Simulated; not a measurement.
Run report: Mg8H, single-point calculation

Mg8H (Pm, 9 atoms in the cell), computed with DFT, r2SCAN, plane waves, PAW, no spin polarisation.

The structure derives from a Materials Project entry.

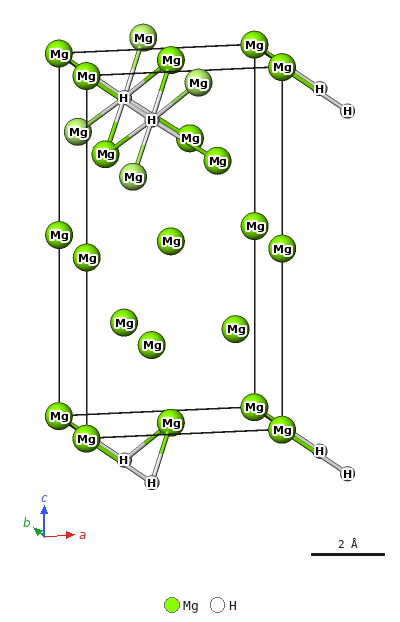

Figure 1. The structure (ball-and-stick view of the cell of the calculation, set on other vectors, seen slightly off an axis; neighbours outside the cell are drawn fainter).

## Input file
```yaml
crystal:
  lattice:
    - [3.192115526, 0.0, 0.0]
    - [-3.192115526, 5.5614636866, -0.0096887283]
    - [0.0, -0.0180532997, 10.2211923409]
  atoms:
    - { symbol: Mg, position: [-0.0012936736, -0.0012936736, -0.0010669875] }
    - { symbol: Mg, position: [0.0008524917, 0.5008524917, -0.0004608148] }
    - { symbol: Mg, position: [0.3321607828, 0.3321607828, 0.2487892101] }
    - { symbol: Mg, position: [0.3317584502, 0.8317584502, 0.2493942923] }
    - { symbol: Mg, position: [0.000886467, 0.500886467, 0.4997759331] }
    - { symbol: Mg, position: [-0.0001307269, -0.0001307269, 0.498466125] }
    - { symbol: Mg, position: [0.6665897493, 0.1665897493, 0.7481231613] }
    - { symbol: Mg, position: [0.6688514023, 0.6688514023, 0.7487236035] }
    - { symbol: H, position: [0.3336583904, 0.3336583904, 0.8693665881] }
basis:
  ecutwfc: 500
kpoints:
  mp_grid: { grid: [7, 7, 3] }
hamiltonian:
  xc: r2scan
scf:
  occupations: { method: gaussian, width: 0.1 }
  mixing: { preconditioner: none }
output:
  forces: true
  eigenvalues: true
  stress: true
```

Command:
```bash
dft run input.yaml --threads 2 --pin off --max-ram 5120MiB --backend cpu --events-out ev --progress --plain --runs-dir out
```

## Log
```
Engine: dft, x86_64-unknown-linux-gnu
Pseudopotentials: kind: paw
Pseudopotential: Mg, paw, valence charge 10, recommended cutoff 500 eV (meta_gga), Mg.paw
Pseudopotential: H, paw, valence charge 1, recommended cutoff 500 eV (meta_gga), H.paw
Functional definition: r2SCAN
  parameter k0 = 0.174
  parameter k1 = 0.065
  parameter a1 = 4.9479
  exchange = r2scan_x(k0 = k0, k1 = k1, a1 = a1)
  correlation = r2scan_c
Crystal: 9 atoms, lattice volume = 181.455 Å³
Basis set: ecut = 500 eV, 4597 PW (Γ), exchange–correlation on 96×192×300 points (64 copies of the dense FFT grid, shifted against one another)
Bands: 50, of which v1, the nominal top of the filled ones, is band 41 counted from 1 (40 counted from 0)
Symmetry: 2 space group operations
Space group: Pm (ITA 6), of the structure as read, at distance tolerance 5.7e-5 Å
k-points: 44 of 147 (time reversal used)
Non-local potential: Mg, projectors of the file, l = 0: 3, l = 1: 2, l = 2: 1
Non-local potential: H, projectors of the file, l = 0: 2, l = 1: 1
PAW form: soft (Blöchl's): semilocal exchange-correlation on the pseudo side does not see the compensation charge
PAW frozen core: Mg, regenerated for the run's functional (the file was generated under x = pbe(κ = 0.804, μ = 0.2195149727645171), c = pbe(β = 0.06672455060314922))
PAW one-centre angular grid: Mg, 302 points (default); XC on 224 Gauss nodes
PAW one-centre angular grid: H, 302 points (default); XC on 160 Gauss nodes
Initial density: superposition of atomic densities (neutral atoms: chi_scale 0, normalization atom), corrected by the library's trained network
Initial wavefunctions: pseudopotential atomic-orbital guess
Functional: x = r2scan, c = r2scan; τ floored in thin density (d = 2e-4 eV/Å³)
SCF iter   1: F=—  HF=-15426.744903 eV  |F-HF|=—  |Δ(HF+E_count)|=         —  Δρ=7.41e-3  dr2=4.38e-2  dr2_τ=3.77e-3  ethr=1.77e-3  ⟨swp⟩=11.2  Hψ=9994  notcnv=0  defer=10
SCF iter   2: F=—  HF=-15426.786263 eV  |F-HF|=—  |Δ(HF+E_count)|=   4.14e-2  Δρ=2.80e-3  dr2=5.17e-2  dr2_τ=1.74e-4  ethr=5.41e-5  ⟨swp⟩=2.0  Hψ=4629  notcnv=0  defer=124
SCF iter   3: F=—  HF=-15426.836200 eV  |F-HF|=—  |Δ(HF+E_count)|=   4.99e-2  Δρ=3.63e-3  dr2=5.00e-1  dr2_τ=1.92e-4  ethr=5.41e-5  ⟨swp⟩=2.1  Hψ=2634  notcnv=0  defer=124  recentre
SCF iter   4: F=—  HF=-15426.782595 eV  |F-HF|=—  |Δ(HF+E_count)|=   5.36e-2  Δρ=5.99e-4  dr2=1.00e-3  dr2_τ=1.21e-5  ethr=5.41e-5  ⟨swp⟩=2.0  Hψ=2769  notcnv=0  defer=126
SCF iter   5: F=—  HF=-15426.782735 eV  |F-HF|=—  |Δ(HF+E_count)|=   1.39e-4  Δρ=2.19e-4  dr2=1.84e-4  dr2_τ=1.36e-6  ethr=1.24e-6  ⟨swp⟩=1.8  Hψ=2247  notcnv=0  defer=126
SCF iter   6: F=—  HF=-15426.782856 eV  |F-HF|=—  |Δ(HF+E_count)|=   1.21e-4  Δρ=1.69e-4  dr2=1.04e-3  dr2_τ=4.87e-7  ethr=2.28e-7  ⟨swp⟩=2.4  Hψ=2864  notcnv=0  defer=126  recentre
SCF iter   7: F=—  HF=-15426.782746 eV  |F-HF|=—  |Δ(HF+E_count)|=   1.10e-4  Δρ=4.45e-5  dr2=4.10e-6  dr2_τ=9.98e-8  ethr=2.28e-7  ⟨swp⟩=2.0  Hψ=2281  notcnv=0  defer=126
SCF iter   8: F=—  HF=-15426.782743 eV  |F-HF|=—  |Δ(HF+E_count)|=   3.39e-6  Δρ=1.39e-5  dr2=3.74e-7  dr2_τ=1.60e-8  ethr=5.06e-9  ⟨swp⟩=2.0  Hψ=2462  notcnv=0  defer=126
SCF iter   9: F=-15426.782743 eV  HF=-15426.782743 eV  |F-HF|=3.88e-9  |Δ(HF+E_count)|=   5.30e-8  Δρ=2.99e-6  dr2=2.56e-8  dr2_τ=7.50e-10  ethr=1.23e-10  ⟨swp⟩=10.1  Hψ=8472  notcnv=0
SCF 1 converged in 9 iterations: F = -15426.782743 eV  dr2 = 2.56e-8
  greatest PAW one-centre occupation: 1.000 electrons in one spin orbital (limit 2), on the Mg atom at site 3 (counted from 0), in its partial waves of l = 0
SCF converged after 9 iterations
Free energy (F): -15426.782743 eV
Harris-Foulkes:  -15426.782743 eV  (|F-HF|=3.88e-9)
Internal energy: -15426.767814 eV  (E = F + TS)
E sigma→0 (E₀):  -15426.775278 eV
Entropy (-TS):   -0.014928 eV (-1.659 meV/atom)
Fermi energy:    5.920275 eV
--- Per-component energies (eV) ---
  E_band       = -2960.216093
  E_kinetic    = 609.325139
  E_local      = -12906.317946  (includes V_loc(G=0)·N_el)
  E_nonlocal   = 768.534980
  E_hartree    = 4607.986421
  E_xc         = -220.898762
  E_vxc        = -320.499450  (∫ρ·V_xc dr)
  E_paw        = -2370.843930  (= ΣΔE_a)
  E_vpaw       = -348.047874  (= ΣTr[D̂ρ^β])
  E_aug_tail   = -0.000392  (compensation charges beyond the density's cutoff)
  E_vtau       = 20.819503  (kinetic-family band-sum trace: ∫τ·v_τ [+ j·A + Jᵃ·Aᵃ] dr)
  E_ewald      = -5914.343660
  E_core_change = -0.209665  (= ΣΔE_core)
  E_smearing   = -0.014928  (= −TS)
  E_closure    = -0.000000  (closes the sum)
  Σ components = -15426.782743   (vs F -15426.782743, Δ=0.00e0)
--- Forces (eV/Å), atoms counted from 1 ---
  atom   1  Mg    -0.00000000    -0.02291904     0.03413123
  atom   2  Mg    -0.00000000     0.03223808     0.05432993
  atom   3  Mg    -0.00000000     0.00297272    -0.01003139
  atom   4  Mg    -0.00000000    -0.00868060    -0.01280120
  atom   5  Mg     0.00000000     0.00776409     0.00320175
  atom   6  Mg     0.00000000    -0.00702290     0.02517513
  atom   7  Mg     0.00000000    -0.03383915    -0.04843096
  atom   8  Mg     0.00000000     0.03201807    -0.03178459
  atom   9  H     -0.00000000    -0.00253676    -0.01378730
  max |Σ_I F_I| component: 5.50e-6 eV/Å
--- Stress (GPa, compression-positive) ---
       -0.199309      -0.000000       0.000000
       -0.000000      -0.205092       0.016734
        0.000000       0.016734       0.415428
  P = ⅓ Tr σ = 0.0037 GPa (0.037 kbar)
--- Band table (eV; the first three rows and the last of 44) ---
  k-point 0: bands = ["-73.2806", "-73.2363", "-73.1283", "-73.0938", "-73.0855", "-73.0837", "-73.0746", "-73.0484", "-38.3852", "-38.3739", "-38.3736", "-38.3411", "-38.3334", "-38.3254", "-38.2357", "-38.2238", "-38.2133", "-38.2020", "-38.1941", "-38.1922", "-38.1836", "-38.1827", "-38.1801", "-38.1760", "-38.1755", "-38.1749", "-38.1696", "-38.1655", "-38.1628", "-38.1431", "-38.1416", "-38.1381", "-2.5635", "-0.7791", "-0.0623", "2.1430", "3.4090", "3.7816", "4.3998", "4.5378", "4.7342", "5.0850", "5.2942", "8.0576", "8.7176", "9.5611", "9.7818", "11.2791", "11.4159", "13.0145"]
  k-point 1: bands = ["-73.2806", "-73.2363", "-73.1283", "-73.0938", "-73.0855", "-73.0837", "-73.0746", "-73.0484", "-38.3852", "-38.3739", "-38.3736", "-38.3411", "-38.3334", "-38.3254", "-38.2357", "-38.2238", "-38.2133", "-38.2021", "-38.1945", "-38.1922", "-38.1835", "-38.1827", "-38.1795", "-38.1760", "-38.1755", "-38.1749", "-38.1696", "-38.1655", "-38.1630", "-38.1431", "-38.1417", "-38.1381", "-2.5280", "-1.1042", "0.5589", "1.9484", "2.9855", "3.5548", "3.9479", "4.0767", "5.5935", "6.0681", "6.4586", "7.0681", "7.5407", "8.7589", "10.7659", "11.2319", "12.6519", "13.1165"]
  k-point 2: bands = ["-73.2806", "-73.2363", "-73.1283", "-73.0938", "-73.0855", "-73.0837", "-73.0746", "-73.0485", "-38.3851", "-38.3739", "-38.3735", "-38.3411", "-38.3332", "-38.3254", "-38.2358", "-38.2239", "-38.2133", "-38.2009", "-38.1940", "-38.1921", "-38.1838", "-38.1824", "-38.1800", "-38.1771", "-38.1758", "-38.1744", "-38.1696", "-38.1655", "-38.1628", "-38.1437", "-38.1418", "-38.1382", "-2.4908", "-0.6955", "0.0423", "1.6045", "2.8710", "3.5902", "3.8919", "4.7629", "4.8382", "6.0313", "6.4792", "7.1759", "8.5407", "9.8002", "10.9154", "11.4039", "11.5014", "13.0999"]
  k-point 43: bands = ["-73.2797", "-73.2354", "-73.1274", "-73.0928", "-73.0846", "-73.0827", "-73.0737", "-73.0476", "-38.3910", "-38.3830", "-38.3712", "-38.3426", "-38.3391", "-38.3308", "-38.2344", "-38.2305", "-38.2225", "-38.1978", "-38.1947", "-38.1931", "-38.1917", "-38.1909", "-38.1865", "-38.1854", "-38.1822", "-38.1788", "-38.1745", "-38.1708", "-38.1643", "-38.1546", "-38.1456", "-38.1411", "-0.3623", "1.6991", "2.5921", "3.6853", "3.9346", "4.7817", "5.4614", "5.8939", "6.1555", "6.5687", "6.9698", "7.3405", "7.8489", "8.1565", "8.5712", "8.7674", "8.8775", "8.9662"]
```

## Results in brief

```json
{"quantity": "outcome", "value": "converged"}
{"quantity": "space group (tolerance 0.01 Å)", "value": "Pm (6)"}
{"quantity": "electrons treated", "value": "81"}
{"quantity": "free energy", "value": "−15426.7827 eV"}
{"quantity": "Fermi energy", "value": "5.920 eV"}
{"quantity": "gap on the k-point mesh", "value": "none (metallic)"}
{"quantity": "pressure", "value": "0.00 GPa"}
{"quantity": "largest force (length of the vector)", "value": "0.063 eV/Å"}
{"quantity": "hardware", "value": "2 threads of AMD EPYC (Zen 3), 24 GiB of memory available, shared host"}
{"quantity": "wall time", "value": "24 s (CPU time 48 s)"}
{"quantity": "peak memory", "value": "0.9 GiB"}
```

Settings chosen away from the usual ones: scf.mixing.preconditioner set to none; kpoints.mp_grid.grid set to [7, 7, 3] (from [10, 10, 4]). These settings are looser than, or depart from, a standard set-up, so the numbers are not reference values for this system.
